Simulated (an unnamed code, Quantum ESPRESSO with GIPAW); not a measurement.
## Shieldings and field gradients in LiH3O2

The task is to compute NMR shifts of LiH3O2 site by site and to simulate its spectra.

Program: Quantum ESPRESSO with GIPAW 8.0dev (patched build). Level of theory: DFT, PBEsol, plane-wave PAW (pslibrary 1.0.0 recipes), scalar-relativistic, GIPAW; a patched development version of the program. Results are calculated unless marked as measured.

**1. Set-up**

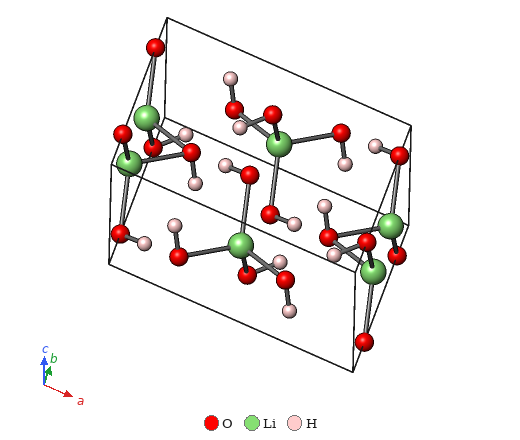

Start, viewed slightly off an axis; oxygen red, lithium green, hydrogen pink. This picture shows the conventional cell, with its axes. Some periodic images of atoms are drawn too.

Structure file:

```cif
data_structure
_symmetry_space_group_name_H-M 'C2/m'
_symmetry_Int_Tables_number 12
_cell_length_a 7.3700
_cell_length_b 8.2600
_cell_length_c 3.1900
_cell_angle_alpha 90.000
_cell_angle_beta 110.300
_cell_angle_gamma 90.000
_cell_volume 182.13
loop_
_atom_site_label
_atom_site_type_symbol
_atom_site_symmetry_multiplicity
_atom_site_Wyckoff_symbol
_atom_site_fract_x
_atom_site_fract_y
_atom_site_fract_z
_atom_site_occupancy
O1 O 4 i 0.71725 0.00000 0.61832 1
O2 O 4 g 0.50000 0.29432 0.00000 1
Li1 Li 4 h 0.50000 0.15541 0.50000 1
H1 H 4 i 0.73668 0.00000 0.32921 1
H2 H 8 j 0.61492 0.37094 0.14091 1
```

The cell is an entry of the Crystallography Open Database; it need not be the form that is stable at ambient conditions.

This structure had its atoms relaxed beforehand (DFT, PBEsol, plane-wave PAW (pslibrary 1.0.0 recipes), Quantum ESPRESSO with GIPAW), starting from the database entry, since shieldings follow bond lengths closely.

**2. The SCF step**

GIPAW is a response on top of the ground state, so the wavefunctions come first. Their errors pass straight into the induced current, hence the tight threshold. No empty states are asked for: the response is solved without them. The mesh has a spacing of 0.36 Å⁻¹ at most. The PAW files were made with ld1.x from the pslibrary 1.0.0 recipes, with GIPAW reconstruction switched on.

Input file scf.in:

```
&control
  calculation = 'scf'
  prefix = 'x'
  outdir = './tmp/'
  pseudo_dir = './'
/
&system
  ibrav = 0
  nat = 12
  ntyp = 3
  ecutwfc = 55
  ecutrho = 330
  nbnd = 18
/
&electrons
  conv_thr = 1.0d-10
  mixing_beta = 0.7
  electron_maxstep = 100
/
ATOMIC_SPECIES
  O 15.999 O.pbesol-n-kjpaw_psl.1.0.0-gipaw.UPF
  Li 6.940 Li.pbesol-sl-kjpaw_psl.1.0.0-gipaw.UPF
  H 1.008 H.pbesol-kjpaw_psl.1.0.0-gipaw.UPF
CELL_PARAMETERS angstrom
  3.68500000 -4.13000000 0.00000000
  3.68500000 4.13000000 0.00000000
  -1.10672473 0.00000000 2.99186570
ATOMIC_POSITIONS crystal
  O 0.71724989 0.71724989 0.61832257
  O 0.28275011 0.28275011 0.38167743
  O 0.20567901 0.79432099 -0.00000000
  O 0.79432099 0.20567901 0.00000000
  Li 0.34459409 0.65540591 0.50000000
  Li 0.65540591 0.34459409 0.50000000
  H 0.73667980 0.73667980 0.32920873
  H 0.26332020 0.26332020 0.67079127
  H 0.24397934 0.98585269 0.14091304
  H 0.01414731 0.75602066 0.85908696
  H 0.75602066 0.01414731 0.85908696
  H 0.98585269 0.24397934 0.14091304
K_POINTS automatic
  4 4 6 0 0 0
```

The run is started by

```console
> mpirun -np 4 pw.x -nk 4 -in scf.in > scf.out
```

The program printed:

```text
using ibrav=0 with symmetry is DISCOURAGED, use correct ibrav instead

     bravais-lattice index     =            0
     lattice parameter (alat)  =      10.4596  a.u.
     unit-cell volume          =     614.5486 (a.u.)^3
     number of atoms/cell      =           12
     number of atomic types    =            3
     number of electrons       =        36.00
     number of Kohn-Sham states=           18
     kinetic-energy cutoff     =      55.0000  Ry
     charge density cutoff     =     330.0000  Ry
     scf convergence threshold =      1.0E-10
     mixing beta               =       0.7000
     number of iterations used =            8  plain     mixing
     Exchange-correlation= SLA-PW-PSX-PSC
                           (   1   4  10   8   0   0   0)
[...]
O                 6.00    15.99900     O ( 1.00)
     Li                3.00     6.94000     Li( 1.00)
     H                 1.00     1.00800     H ( 1.00)

      4 Sym. Ops., with inversion, found
[...]
number of k points=    34
[...]
Dense  grid:    62205 G-vectors     FFT dimensions: (  64,  64,  36)

     Smooth grid:    33849 G-vectors     FFT dimensions: (  50,  50,  30)

     Check: negative core charge=   -0.000005

     Initial potential from superposition of free atoms

     starting charge      35.9903, renormalised to      36.0000
     Starting wfcs are   32 randomized atomic wfcs

     Self-consistent Calculation

     iteration #  1     ecut=    55.00 Ry     beta= 0.70
     Davidson diagonalization with overlap
     ethr =  1.00E-02,  avg # of iterations =  2.0

     total energy              =    -201.11773403 Ry
     estimated scf accuracy    <       1.63683489 Ry

     iteration #  2     ecut=    55.00 Ry     beta= 0.70
     Davidson diagonalization with overlap
     ethr =  4.55E-03,  avg # of iterations =  5.0

     total energy              =    -201.82208390 Ry
     estimated scf accuracy    <       0.62233870 Ry

     iteration #  3     ecut=    55.00 Ry     beta= 0.70
     Davidson diagonalization with overlap
     ethr =  1.73E-03,  avg # of iterations =  3.9

     total energy              =    -201.88345199 Ry
     estimated scf accuracy    <       0.13711817 Ry

[...]
total energy              =    -202.00115756 Ry
[...]
iteration # 39     ecut=    55.00 Ry     beta= 0.70
     Davidson diagonalization with overlap
     ethr =  1.32E-12,  avg # of iterations =  3.0

     total energy              =    -202.00115756 Ry
     estimated scf accuracy    <          1.5E-10 Ry

     iteration # 40     ecut=    55.00 Ry     beta= 0.70
     Davidson diagonalization with overlap
     ethr =  4.21E-13,  avg # of iterations =  6.5

     End of self-consistent calculation
     [one-electron energies left out]

!    total energy              =    -202.00115756 Ry
     total all-electron energy =      -637.450770 Ry
     estimated scf accuracy    <          2.7E-12 Ry

     The total energy is the sum of the following terms:
     one-electron contribution =     -87.08578386 Ry
     hartree contribution      =      56.07939041 Ry
     xc contribution           =     -40.93296174 Ry
     ewald contribution        =     -93.55351254 Ry
     one-center paw contrib.   =     -36.50828982 Ry

     convergence has been achieved in  40 iterations
[...]
JOB DONE.
```

Run time: 58 s. Hardware: 4 MPI ranks of Arm Neoverse V2, shared host; peak memory 0.41 GiB.

It converged in 40 cycles to an estimated accuracy of 3e-12 Ry, on 34 irreducible k-points.

**3. Magnetic response**

The job finds the current that a weak uniform field induces (applied as a long wave, q_gipaw) and the field that this current makes at each nucleus. On atoms with p or d valence electrons much of the paramagnetic part arises close to the nucleus, where the PAW partial waves rebuild the true states. pawproj makes the reconstruction use the PAW data sets' own projectors.

Input file nmr.in:

```
&inputgipaw
  job = 'nmr'
  prefix = 'x'
  tmp_dir = './tmp/'
  restart_mode = 'from_scratch'
  verbosity = 'low'
  q_gipaw = 0.01
  spline_ps = .true.
  conv_threshold = 1.0d-11
  use_nmr_macroscopic_shape = .false.
  pawproj(1) = .true.
  pawproj(2) = .true.
  pawproj(3) = .true.
/
```

The run is started by

```console
> mpirun -np 4 gipaw.x -in nmr.in > nmr.out
```

The program printed:

```text
[banner, memory and clock lines left out]
[a note of our patched build left out]

     Parallelizing q-star over 1 images

     IMPORTANT: XC functional enforced from input :
     Exchange-correlation= PBESOL
                           (   1   4  10   8   0   0   0)
     Any further DFT definition will be discarded
     Please, verify this is what you really want

     Check: negative core charge=   -0.000005
[...]
projs nearly linearly dependent: l=0  n1,n2= 1, 2  s=  0.99970544
[...]
alpha_pv=     82.5448 eV

     spline_ps is .false., expect some extrapolation errors

     q-space interpolation up to    66.00 Rydberg

     GIPAW job: nmr
     NMR macroscopic correction: no
[...]
Computing the magnetic susceptibility     isolve=0    ethr=  0.1000E-10
     Starting from scratch
     k-point #    1 of    34      pool #  1    cpu time:       0.5
[...]
End of magnetic susceptibility calculation

     f-sum rule (1st term):
           -31.7204          0.0000         -0.0018
             0.0000        -31.7066         -0.0000
            -0.0020          0.0000        -31.7247

     f-sum rule (2nd term):
            -0.5891          0.0000          0.0025
            -0.0000         -0.6027          0.0000
             0.0026         -0.0000         -0.5863

     f-sum rule (should be   -32.3080):
           -32.3094          0.0000          0.0007
             0.0000        -32.3093         -0.0000
             0.0006          0.0000        -32.3110

[... susceptibilities left out ...]
     Contributions to the NMR chemical shifts: -------------------------------

     Macroscopic shape contribution in ppm:                    0.00
             0.0000          0.0000          0.0000
             0.0000          0.0000          0.0000
             0.0000          0.0000          0.0000

     Core contribution in ppm:

     Atom  1  O   pos: (  0.831405 -0.000000  0.334226)  core sigma:         270.50
     Atom  2  O   pos: (  0.300173  0.000000  0.206311)  core sigma:         270.50
     Atom  3  O   pos: (  0.665764  0.439222  0.000000)  core sigma:         270.50
     Atom  4  O   pos: (  0.665764 -0.439222  0.000000)  core sigma:         270.50
     Atom  5  Li  pos: (  0.565789  0.231916  0.270268)  core sigma:           0.00
     Atom  6  Li  pos: (  0.565789 -0.231916  0.270268)  core sigma:           0.00
     Atom  7  H   pos: (  0.915085  0.000000  0.177949)  core sigma:           0.00
     Atom  8  H   pos: (  0.216493 -0.000000  0.362587)  core sigma:           0.00
     Atom  9  H   pos: (  0.790603  0.553558  0.076169)  core sigma:           0.00
     Atom 10  H   pos: (  0.340975  0.553558  0.464368)  core sigma:           0.00
     Atom 11  H   pos: (  0.340975 -0.553558  0.464368)  core sigma:           0.00
     Atom 12  H   pos: (  0.790603 -0.553558  0.076169)  core sigma:           0.00

     Bare contribution in ppm:

     Atom  1  O   pos: (  0.831405 -0.000000  0.334226)  bare sigma:          64.53
[...]
Atom  2  O   pos: (  0.300173  0.000000  0.206311)  bare sigma:          64.53
[...]
Atom  3  O   pos: (  0.665764  0.439222  0.000000)  bare sigma:          66.98
[...]
Atom  4  O   pos: (  0.665764 -0.439222  0.000000)  bare sigma:          66.98
[...]
Atom  5  Li  pos: (  0.565789  0.231916  0.270268)  bare sigma:          12.56
[...]
Atom  6  Li  pos: (  0.565789 -0.231916  0.270268)  bare sigma:          12.56
[...]
Atom  7  H   pos: (  0.915085  0.000000  0.177949)  bare sigma:          20.86
[...]
Atom  8  H   pos: (  0.216493 -0.000000  0.362587)  bare sigma:          20.86
[...]
Atom  9  H   pos: (  0.790603  0.553558  0.076169)  bare sigma:          11.77
[...]
Atom 10  H   pos: (  0.340975  0.553558  0.464368)  bare sigma:          11.77
[...]
Atom 11  H   pos: (  0.340975 -0.553558  0.464368)  bare sigma:          11.77
[...]
Atom 12  H   pos: (  0.790603 -0.553558  0.076169)  bare sigma:          11.77
[...]
Diamagnetic contribution in ppm:

     Atom  1  O   pos: (  0.831405 -0.000000  0.334226)  dia sigma:          17.75
[...]
Atom  2  O   pos: (  0.300173  0.000000  0.206311)  dia sigma:          17.75
[...]
Atom  3  O   pos: (  0.665764  0.439222  0.000000)  dia sigma:          18.15
[...]
Atom  4  O   pos: (  0.665764 -0.439222  0.000000)  dia sigma:          18.15
[...]
Atom  5  Li  pos: (  0.565789  0.231916  0.270268)  dia sigma:          69.21
[...]
Atom  6  Li  pos: (  0.565789 -0.231916  0.270268)  dia sigma:          69.21
[...]
Atom  7  H   pos: (  0.915085  0.000000  0.177949)  dia sigma:           1.02
[...]
Atom  8  H   pos: (  0.216493 -0.000000  0.362587)  dia sigma:           1.02
[...]
Atom  9  H   pos: (  0.790603  0.553558  0.076169)  dia sigma:           0.88
[...]
Atom  3  O   pos: (  0.665764  0.439222  0.000000)  para sigma:          81.90
[...]
Atom  4  O   pos: (  0.665764 -0.439222  0.000000)  para sigma:          81.90
[...]
Atom  5  Li  pos: (  0.565789  0.231916  0.270268)  para sigma:          -2.35
[...]
Atom  6  Li  pos: (  0.565789 -0.231916  0.270268)  para sigma:          -2.35
[...]
Atom  7  H   pos: (  0.915085  0.000000  0.177949)  para sigma:           0.00
[...]
Atom  8  H   pos: (  0.216493 -0.000000  0.362587)  para sigma:           0.00
[...]
Atom  9  H   pos: (  0.790603  0.553558  0.076169)  para sigma:           0.00
[...]
Atom 10  H   pos: (  0.340975  0.553558  0.464368)  para sigma:           0.00
[...]
Atom 11  H   pos: (  0.340975 -0.553558  0.464368)  para sigma:           0.00
[...]
Atom 12  H   pos: (  0.790603 -0.553558  0.076169)  para sigma:           0.00
[...]
Paramagnetic US occ-occ contribution in ppm:

     Atom  1  O   pos: (  0.831405 -0.000000  0.334226)  para_oo sigma:          -0.55
[...]
Atom  2  O   pos: (  0.300173  0.000000  0.206311)  para_oo sigma:          -0.55
[...]
Atom  3  O   pos: (  0.665764  0.439222  0.000000)  para_oo sigma:          -0.47
[...]
Atom  4  O   pos: (  0.665764 -0.439222  0.000000)  para_oo sigma:          -0.47
[...]
Atom  5  Li  pos: (  0.565789  0.231916  0.270268)  para_oo sigma:          -0.01
[...]
Atom  6  Li  pos: (  0.565789 -0.231916  0.270268)  para_oo sigma:          -0.01
[...]
Atom  7  H   pos: (  0.915085  0.000000  0.177949)  para_oo sigma:           0.00
[...]
Atom  8  H   pos: (  0.216493 -0.000000  0.362587)  para_oo sigma:           0.00
[...]
Atom  9  H   pos: (  0.790603  0.553558  0.076169)  para_oo sigma:           0.00
[...]
Atom 10  H   pos: (  0.340975  0.553558  0.464368)  para_oo sigma:           0.00
[...]
Atom 11  H   pos: (  0.340975 -0.553558  0.464368)  para_oo sigma:           0.00
[...]
Atom 12  H   pos: (  0.790603 -0.553558  0.076169)  para_oo sigma:           0.00
[...]
Paramagnetic US L_R Q_R contribution in ppm:

     Atom  1  O   pos: (  0.831405 -0.000000  0.334226)  para_lq sigma:        -210.07
[...]
Atom  2  O   pos: (  0.300173  0.000000  0.206311)  para_lq sigma:        -210.07
[...]
Atom  3  O   pos: (  0.665764  0.439222  0.000000)  para_lq sigma:        -202.40
[...]
Atom  4  O   pos: (  0.665764 -0.439222  0.000000)  para_lq sigma:        -202.40
[...]
Atom  5  Li  pos: (  0.565789  0.231916  0.270268)  para_lq sigma:          -0.22
[...]
Atom  6  Li  pos: (  0.565789 -0.231916  0.270268)  para_lq sigma:          -0.22
[...]
Atom  7  H   pos: (  0.915085  0.000000  0.177949)  para_lq sigma:           0.00
[...]
Atom  8  H   pos: (  0.216493 -0.000000  0.362587)  para_lq sigma:           0.00
[...]
Atom  9  H   pos: (  0.790603  0.553558  0.076169)  para_lq sigma:           0.00
[...]
Atom 10  H   pos: (  0.340975  0.553558  0.464368)  para_lq sigma:           0.00
[...]
Atom 11  H   pos: (  0.340975 -0.553558  0.464368)  para_lq sigma:           0.00
[...]
Atom 12  H   pos: (  0.790603 -0.553558  0.076169)  para_lq sigma:           0.00
[...]
Total NMR chemical shifts in ppm: ---------------------------------------
     (adopting the Simpson convention for anisotropy and asymmetry)-----------

     Atom  1  O   pos: (  0.831405 -0.000000  0.334226)  Total sigma:         228.85
           226.1563         -0.0000         19.1609
            -0.0000        226.1654         -0.0000
            22.3484         -0.0000        234.2407

     O       1    anisotropy:     33.73    eta:    0.7609
[...]
Atom  2  O   pos: (  0.300173  0.000000  0.206311)  Total sigma:         228.85
[... its tensor is left out ...]
     Atom  3  O   pos: (  0.665764  0.439222  0.000000)  Total sigma:         234.65
           250.1110         -0.0000         33.0071
            -0.0000        228.9364          0.0000
            33.7916          0.0000        224.9036

     O       3    anisotropy:     57.83    eta:    0.7036
[...]
Atom  4  O   pos: (  0.665764 -0.439222  0.000000)  Total sigma:         234.65
[... its tensor is left out ...]
     Atom  5  Li  pos: (  0.565789  0.231916  0.270268)  Total sigma:          79.21
            78.9776         -0.0000         -1.3945
            -0.0000         80.9477          0.0000
            -1.1517         -0.0000         77.6939

     Li      5    anisotropy:     -3.44    eta:    0.5166
[...]
Atom  6  Li  pos: (  0.565789 -0.231916  0.270268)  Total sigma:          79.21
[... its tensor is left out ...]
     Atom  7  H   pos: (  0.915085  0.000000  0.177949)  Total sigma:          21.88
            18.9643          0.0000         -6.9642
             0.0000         15.6677         -0.0000
            -6.5571         -0.0000         31.0005

     H       7    anisotropy:     18.23    eta:    0.0217
[...]
Atom  8  H   pos: (  0.216493 -0.000000  0.362587)  Total sigma:          21.88
[... its tensor is left out ...]
     Atom  9  H   pos: (  0.790603  0.553558  0.076169)  Total sigma:          12.65
            16.0023         13.2066         11.0536
            13.8014         14.3886          9.6126
            10.4378          8.7165          7.5581

     H       9    anisotropy:     34.69    eta:    0.0736
[...]
Atom 10  H   pos: (  0.340975  0.553558  0.464368)  Total sigma:          12.65
[... its tensor is left out ...]
     Atom 11  H   pos: (  0.340975 -0.553558  0.464368)  Total sigma:          12.65
[... its tensor is left out ...]
     Atom 12  H   pos: (  0.790603 -0.553558  0.076169)  Total sigma:          12.65
[... its tensor is left out ...]
```

The job ended after 7 min (4 MPI ranks; peak memory 0.33 GiB).

The f-sum rule is met to 0.0030 of 32.3 (0.009 %). Converged shieldings require that this miss be small, but a small miss does not prove them.

From the symmetric part of each tensor, with principal values σ11 ≤ σ22 ≤ σ33: σ_iso is their mean, the span is σ33 − σ11 and the skew 3(σ_iso − σ22)/span. (gipaw.x prints an anisotropy in another convention.)

| site | atom no. | atoms in cell | σ_iso (ppm) | span (ppm) | skew |
| --- | --- | --- | --- | --- | --- |
| O(1) | 1 | 2 | 228.9 | 42.3 | 0.19 |
| O(2) | 3 | 2 | 234.7 | 71.4 | 0.24 |
| Li | 5 | 2 | 79.21 | 4.04 | -0.41 |
| H(1) | 7 | 2 | 21.88 | 18.37 | 0.97 |
| H(2) | 9 | 4 | 12.65 | 35.54 | 0.90 |

The macroscopic shape term is switched off. For a spherical sample the valence susceptibility of this run would add about 7 ppm to every site, a rough estimate, since the susceptibility converges slowly and lacks part of the PAW terms. Differences within the crystal don't depend on it, but shieldings of different compounds can't be compared to better than a few ppm without it.

In this run the largest span is that of O(2) (site symmetry 2), with principal values 201.8, 228.9 and 273.2 ppm. On H(1) the most shielded direction lies 4° off its short bond to O.

[end of part 1 of 2]

[Banner, clock, file and message-heading lines were taken out of the pw.x and gipaw.x logs.]

[Logs are printed without paths, hosts, clocks, repeated set-up lines and the standing remarks that a program may print on its own settings, such as how far it seeks lower states.]

[Hosts, paths, dates, database ids (printed as entryN), source tags and the programs' standing remarks are cut or masked in the printed files.]

[Where no reference line passes its bar on scatter, no shift is given, so a measured shift of this compound may stand uncompared.]
